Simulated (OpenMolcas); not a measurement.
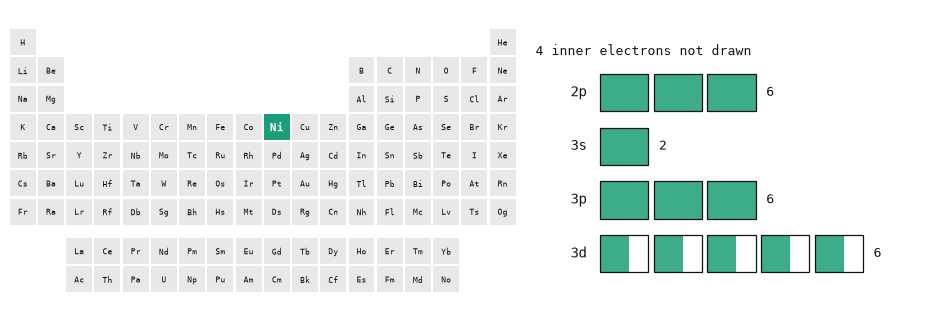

Figure 1. Left, the place of nickel in the periodic table; right, the outer shells of the leading configuration of the lowest level: a box for each of the 2l + 1 orbitals, shaded by the share of the shell that is filled, with the electron count at the right.

## Ni⁴⁺: multiconfigurational calculation (part 1 of 2)

- system: Ni⁴⁺, among 6 point charges of −2.2 e at 1.96 Å, trigonal antiprism (D3d), axial distortion 1.06, whose field is part of the energies.
- method: state-averaged CASSCF, active space 6 electrons in the shell 3d, basis ANO-RCC-VDZP, DKH2 scalar Hamiltonian, spin-orbit coupling by RASSI with atomic mean-field integrals (OpenMolcas)

## Input
```
&GATEWAY
Coord
1

Ni 0.0 0.0 0.0
Basis=ANO-RCC-VDZP
Group=XYZ
NoMove
AngMom=0.0 0.0 0.0
AMFI
XField
3 Angstrom 0
0.000000 1.662532 1.038069 -2.200000
1.439795 -0.831266 1.038069 -2.200000
1.439795 0.831266 -1.038069 -2.200000
&SEWARD
&RASSCF
FileOrb=start.orb
Symmetry=1
Spin=5
nActEl=6 0 0
Inactive=3 6
Ras2=5 0
CIRoot=5 5 1
SDav=5
CIMx=300
Iter=120 100
PrWF=0.3
OrbListing=Nothing
MaxOrb=0
>>> COPY $Project.JobIph JOB001
&RASSCF
FileOrb=start.orb
Symmetry=1
Spin=3
nActEl=6 0 0
Inactive=3 6
Ras2=5 0
CIRoot=45 45 1
SDav=45
CIMx=300
Iter=120 100
PrWF=0.3
OrbListing=Nothing
MaxOrb=0
>>> COPY $Project.JobIph JOB002
&RASSCF
FileOrb=start.orb
Symmetry=1
Spin=1
nActEl=6 0 0
Inactive=3 6
Ras2=5 0
CIRoot=50 50 1
SDav=50
CIMx=300
Iter=120 100
PrWF=0.3
OrbListing=Nothing
MaxOrb=0
>>> COPY $Project.JobIph JOB003
&RASSI
NrOfJobIphs=3 5 45 50
1 2 3 4 5
1 2 3 4 5 6 7 8 9 10 11 12 13 14 15 16 17 18 19 20 21 22 23 24 25 26 27
28 29 30 31 32 33 34 35 36 37 38 39 40 41 42 43 44 45
1 2 3 4 5 6 7 8 9 10 11 12 13 14 15 16 17 18 19 20 21 22 23 24 25 26 27
28 29 30 31 32 33 34 35 36 37 38 39 40 41 42 43 44 45 46 47 48 49 50
IphNames
JOB001
JOB002
JOB003
EJob
SpinOrbit
DIPRint=1.0
SOCoupling=1000.0
Subsets=2
Property=9
'ANGMOM' 1 'ANGMOM' 2 'ANGMOM' 3 'MLTPL  1' 1 'MLTPL  1' 2 'MLTPL  1' 3
'AMFI' 1 'AMFI' 2 'AMFI' 3
SOProperty=3
'ANGMOM' 1 'ANGMOM' 2 'ANGMOM' 3
```

The file start.orb holds starting orbitals from an earlier step. A driver script formed the levels outside the program, from RASSI's spin-orbit matrix and the active-space energies, averaged over the components of each term or state.

Hardware: 1 thread of Arm Neoverse V1, 112 GiB of memory available, shared host.

Run as:
```bash
OMP_NUM_THREADS=1 MOLCAS_MEM=1689 MOLCAS_PROJECT=a pymolcas a.inp > a.log  # once for each step of the input, in one work folder
```

## The program's output (extracts)
```
--- SEWARD ---
Basis set label: NI.ANO-RCC...5S4P2D1F.

      Electronic valence basis set:
      ------------------
      Associated Effective Charge  28.000000 au
      Associated Actual Charge     28.000000 au
      Nuclear Model: Point charge

      Shell  nPrim  nBasis  Cartesian Spherical Contaminant
         s      21       5        X
         p      15       4        X
         d      10       2                 X
         f       6       1                 X
                  Relativistic Douglas-Kroll-Hess integrals:
                    - DKH order of Hamiltonian: 2
                    - DKH order of Properties : 0
                  Atomic mean-field integrals
--- RASSCF ---
Wave function specifications:
      -----------------------------

      Number of closed shell electrons          18
      Number of electrons in active shells       6
      Max number of holes in RAS1 space          0
      Max nr of electrons in RAS3 space          0
      Number of inactive orbitals                9
      Number of active orbitals                  5
      Number of secondary orbitals              20
      Spin quantum number                      2.0
      State symmetry                             1
Orbital specifications:
      -----------------------

      Symmetry species                           1   2
                                                ag  au
      Frozen orbitals                            0   0
      Inactive orbitals                          3   6
      Active orbitals                            5   0
      RAS1 orbitals                              0   0
      RAS2 orbitals                              5   0
      RAS3 orbitals                              0   0
      Secondary orbitals                         7  13
      Deleted orbitals                           0   0
      Number of basis functions                 15  19
      Number of CSFs                             5
      Number of root(s) required                 5
      Iter CI   SX   CI       RASSCF       Energy    max ROT     max BLB   max BLB  Level Ln srch  Step   QN
          iter iter root      energy       change     param      element    value   shift minimum  type update
 Nr of preliminary CI iterations:   1
      Total energies have been shifted. Add                -1000.00 au
        1   1    6    0  -528.37016410    0.00E+00   2.06E-01*   5  12 1  8.50E-01*  0.00   0.00    SX    NO
        2   1    6    0  -529.21126684   -8.41E-01* -4.09E-02    6  12 2  4.10E-01*  0.00   0.00    SX    NO
        3   1    6    0  -529.24754433   -3.63E-02*  3.35E-02    4  10 2 -1.00E-01*  0.00   0.00    SX    NO
        4   1    6    0  -529.25505964   -7.52E-03* -1.83E-02    6  12 2  7.57E-02*  0.00   0.00    SX    NO
        5   1    6    0  -529.25738047   -2.32E-03* -6.78E-03    5  11 2 -4.23E-02*  0.00   0.63    QN   YES
        6   1    5    0  -529.25869481   -1.31E-03* -3.17E-04    4  10 2 -1.22E-03*  0.00   1.04    QN   YES
        7   1    4    0  -529.25869683   -2.02E-06*  1.24E-05    6  12 2  5.87E-05   0.00   1.00    QN   YES
        8   1    3    0  -529.25869683   -1.40E-09   5.96E-06    6  12 2  7.47E-06   0.00   1.07    QN   YES
      Convergence after  8 iterations
        9   1    3    0  -529.25869683   -3.73E-11   5.96E-06    6  10 1  1.97E-06   0.00   1.07    QN   YES
      Natural orbitals and occupation numbers for root  1
      sym 1:   1.000000   1.000000   2.000000   1.000000   1.000000
      Natural orbitals and occupation numbers for root  2
      sym 1:   2.000000   1.000000   1.000000   1.000000   1.000000
      Natural orbitals and occupation numbers for root  3
      sym 1:   1.000000   1.000000   1.000000   2.000000   1.000000
::    RASSCF root number  1 Total energy:  -1529.26906506
::    RASSCF root number  2 Total energy:  -1529.26280749
::    RASSCF root number  3 Total energy:  -1529.26280748
::    RASSCF root number  4 Total energy:  -1529.24940207
::    RASSCF root number  5 Total energy:  -1529.24940206
--- RASSCF ---
Wave function specifications:
      -----------------------------

      Number of closed shell electrons          18
      Number of electrons in active shells       6
      Max number of holes in RAS1 space          0
      Max nr of electrons in RAS3 space          0
      Number of inactive orbitals                9
      Number of active orbitals                  5
      Number of secondary orbitals              20
      Spin quantum number                      1.0
      State symmetry                             1
Orbital specifications:
      -----------------------

      Symmetry species                           1   2
                                                ag  au
      Frozen orbitals                            0   0
      Inactive orbitals                          3   6
      Active orbitals                            5   0
      RAS1 orbitals                              0   0
      RAS2 orbitals                              5   0
      RAS3 orbitals                              0   0
      Secondary orbitals                         7  13
      Deleted orbitals                           0   0
      Number of basis functions                 15  19
      Number of CSFs                            45
      Number of root(s) required                45
      Iter CI   SX   CI       RASSCF       Energy    max ROT     max BLB   max BLB  Level Ln srch  Step   QN
          iter iter root      energy       change     param      element    value   shift minimum  type update
 Nr of preliminary CI iterations:   1
      Total energies have been shifted. Add                -1000.00 au
        1   1    6    0  -529.05527817    0.00E+00   8.98E-03    8  15 1 -2.37E-02*  0.00   0.00    SX    NO
        2   1    6    0  -529.05591341   -6.35E-04* -3.71E-03    5  11 2 -1.90E-02*  0.00   0.00    SX    NO
        3   1    6    0  -529.05603255   -1.19E-04* -2.44E-03    5  11 2  9.09E-03*  0.00   0.00    SX    NO
        4   1    5    0  -529.05607330   -4.07E-05* -1.44E-03    5  11 2 -5.75E-03*  0.00   0.00    SX    NO
        5   1    5    0  -529.05608802   -1.47E-05* -5.41E-04    6  10 2  3.41E-03*  0.00   0.63    QN   YES
        6   1    3    0  -529.05609630   -8.27E-06*  1.15E-06    8  15 1 -4.52E-06   0.00   1.00    QN   YES
        7   1    2    0  -529.05609630   -3.02E-11  -1.69E-07    6  10 2 -2.34E-07   0.00   1.01    QN   YES
      Convergence after  7 iterations
        8   1    2    0  -529.05609630    4.55E-13  -1.69E-07    6  10 1  3.96E-08   0.00   1.01    QN   YES
      Natural orbitals and occupation numbers for root  1
      sym 1:   0.695070   1.735587   0.695073   1.437136   1.437134
      Natural orbitals and occupation numbers for root  2
      sym 1:   0.622733   1.363386   0.883025   1.463111   1.667745
      Natural orbitals and occupation numbers for root  3
      sym 1:   0.880157   1.665070   0.626150   1.480136   1.348486
::    RASSCF root number  1 Total energy:  -1529.13565701
::    RASSCF root number  2 Total energy:  -1529.13556002
::    RASSCF root number  3 Total energy:  -1529.13556002
::    RASSCF root number  4 Total energy:  -1529.13208688
::    RASSCF root number  5 Total energy:  -1529.13208688
::    RASSCF root number  6 Total energy:  -1529.13106538
::    RASSCF root number  7 Total energy:  -1529.12617573
::    RASSCF root number  8 Total energy:  -1529.12617572
::    RASSCF root number  9 Total energy:  -1529.12360297
::    RASSCF root number 10 Total energy:  -1529.12288258
::    RASSCF root number 11 Total energy:  -1529.12288258
::    RASSCF root number 12 Total energy:  -1529.11396407
::    RASSCF root number 13 Total energy:  -1529.11396407
::    RASSCF root number 14 Total energy:  -1529.11356785
::    RASSCF root number 15 Total energy:  -1529.10701435
::    RASSCF root number 16 Total energy:  -1529.10621424
::    RASSCF root number 17 Total energy:  -1529.10621424
::    RASSCF root number 18 Total energy:  -1529.10401106
::    RASSCF root number 19 Total energy:  -1529.10273184
::    RASSCF root number 20 Total energy:  -1529.10273184
::    RASSCF root number 21 Total energy:  -1529.10266235
::    RASSCF root number 22 Total energy:  -1529.09728441
::    RASSCF root number 23 Total energy:  -1529.09682701
::    RASSCF root number 24 Total energy:  -1529.09682701
::    RASSCF root number 25 Total energy:  -1529.09045982
::    RASSCF root number 26 Total energy:  -1529.09045981
::    RASSCF root number 27 Total energy:  -1529.08568955
::    RASSCF root number 28 Total energy:  -1529.08568955
::    RASSCF root number 29 Total energy:  -1529.08492611
::    RASSCF root number 30 Total energy:  -1529.08467195
--- RASSCF ---
Wave function specifications:
      -----------------------------

      Number of closed shell electrons          18
      Number of electrons in active shells       6
      Max number of holes in RAS1 space          0
      Max nr of electrons in RAS3 space          0
      Number of inactive orbitals                9
      Number of active orbitals                  5
      Number of secondary orbitals              20
      Spin quantum number                      0.0
      State symmetry                             1
Orbital specifications:
      -----------------------

      Symmetry species                           1   2
                                                ag  au
      Frozen orbitals                            0   0
      Inactive orbitals                          3   6
      Active orbitals                            5   0
      RAS1 orbitals                              0   0
      RAS2 orbitals                              5   0
      RAS3 orbitals                              0   0
      Secondary orbitals                         7  13
      Deleted orbitals                           0   0
      Number of basis functions                 15  19
      Number of CSFs                            50
      Number of root(s) required                50
      Iter CI   SX   CI       RASSCF       Energy    max ROT     max BLB   max BLB  Level Ln srch  Step   QN
          iter iter root      energy       change     param      element    value   shift minimum  type update
 Nr of preliminary CI iterations:   1
      Total energies have been shifted. Add                -1000.00 au
        1   1    6    0  -528.95520527    0.00E+00   3.25E-03    6  14 1 -8.38E-03*  0.00   0.00    SX    NO
        2   1    6    0  -528.95536406   -1.59E-04*  1.35E-03    6  10 2 -9.55E-03*  0.00   0.00    SX    NO
        3   1    5    0  -528.95539385   -2.98E-05*  8.93E-04    6  10 2  4.56E-03*  0.00   0.00    SX    NO
        4   1    5    0  -528.95540413   -1.03E-05*  5.27E-04    6  10 2 -2.90E-03*  0.00   0.00    SX    NO
        5   1    5    0  -528.95540785   -3.72E-06*  1.99E-04    6  10 2  1.72E-03*  0.00   0.62    QN   YES
        6   1    2    0  -528.95540996   -2.11E-06*  2.81E-07    7  13 1  1.00E-06   0.00   1.00    QN   YES
        7   1    2    0  -528.95540996   -5.00E-12  -2.08E-08    6  10 2 -1.60E-07   0.00   1.01    QN   YES
      Convergence after  7 iterations
        8   1    2    0  -528.95540996   -4.55E-13  -2.08E-08    5  11 2 -1.19E-08   0.00   1.01    QN   YES
      Natural orbitals and occupation numbers for root  1
      sym 1:   0.293244   0.293244   1.759234   1.895044   1.759234
      Natural orbitals and occupation numbers for root  2
      sym 1:   0.662177   0.662177   1.359363   1.956921   1.359363
      Natural orbitals and occupation numbers for root  3
      sym 1:   0.397522   0.814217   1.228883   1.890568   1.668810
::    RASSCF root number  1 Total energy:  -1529.07833134
::    RASSCF root number  2 Total energy:  -1529.07479209
::    RASSCF root number  3 Total energy:  -1529.07052633
::    RASSCF root number  4 Total energy:  -1529.07052632
::    RASSCF root number  5 Total energy:  -1529.06743864
::    RASSCF root number  6 Total energy:  -1529.06544924
::    RASSCF root number  7 Total energy:  -1529.06544924
::    RASSCF root number  8 Total energy:  -1529.05826322
::    RASSCF root number  9 Total energy:  -1529.05826322
::    RASSCF root number 10 Total energy:  -1529.05623331
::    RASSCF root number 11 Total energy:  -1529.05566295
::    RASSCF root number 12 Total energy:  -1529.05566295
::    RASSCF root number 13 Total energy:  -1529.05513380
::    RASSCF root number 14 Total energy:  -1529.05229946
::    RASSCF root number 15 Total energy:  -1529.05044094
::    RASSCF root number 16 Total energy:  -1529.04996016
::    RASSCF root number 17 Total energy:  -1529.04996016
::    RASSCF root number 18 Total energy:  -1529.04685560
::    RASSCF root number 19 Total energy:  -1529.04685560
::    RASSCF root number 20 Total energy:  -1529.04082316
::    RASSCF root number 21 Total energy:  -1529.03982755
::    RASSCF root number 22 Total energy:  -1529.03982755
::    RASSCF root number 23 Total energy:  -1529.01445034
::    RASSCF root number 24 Total energy:  -1529.00547619
::    RASSCF root number 25 Total energy:  -1529.00547619
::    RASSCF root number 26 Total energy:  -1528.99705399
::    RASSCF root number 27 Total energy:  -1528.99122224
::    RASSCF root number 28 Total energy:  -1528.99122224
::    RASSCF root number 29 Total energy:  -1528.96564667
::    RASSCF root number 30 Total energy:  -1528.96508311
```

(Continued in part 2.) Outcome of the run: converged.

Cost: the OpenMolcas run behind this took 23 s of wall time on one thread of Arm Neoverse V1. The machine was shared with other jobs.
